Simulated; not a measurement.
# A hop: V_Cs in CsBr

A Cs vacancy in CsBr (Pm3̄m), in a supercell of 54 atoms with charge −1. A path for a Cs atom between two relaxed sites was found by the nudged elastic band method with five images, the highest of which climbs to the saddle (PBEsol). Points are images; the line only guides the eye.

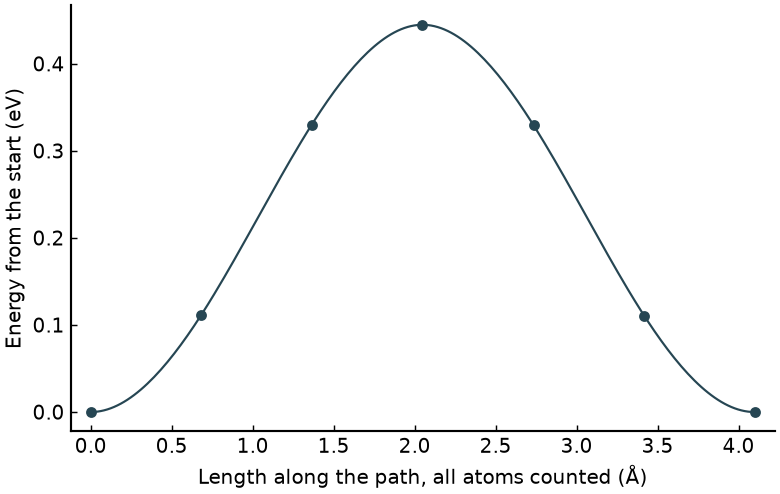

The barrier is 0.44 eV, the same both ways to within 0.01 eV. At the highest image the moving Cs atom is 3.32 Å from its nearest neighbour, a Br atom, against 3.62 Å at the start. With an assumed attempt frequency of 10¹³ per second, that means about 3.3 × 10⁸ hops per second at 500 K. Charged cells stand in a uniform background.

Unless a measurement is named, the values are calculated.

Run time: 20 min on 4 threads of Arm Neoverse V1, shared host (nudged elastic band, PBEsol, Cs26Br27, 53 atoms, charge -1, k-mesh 1×1×1, cutoff 420 eV).
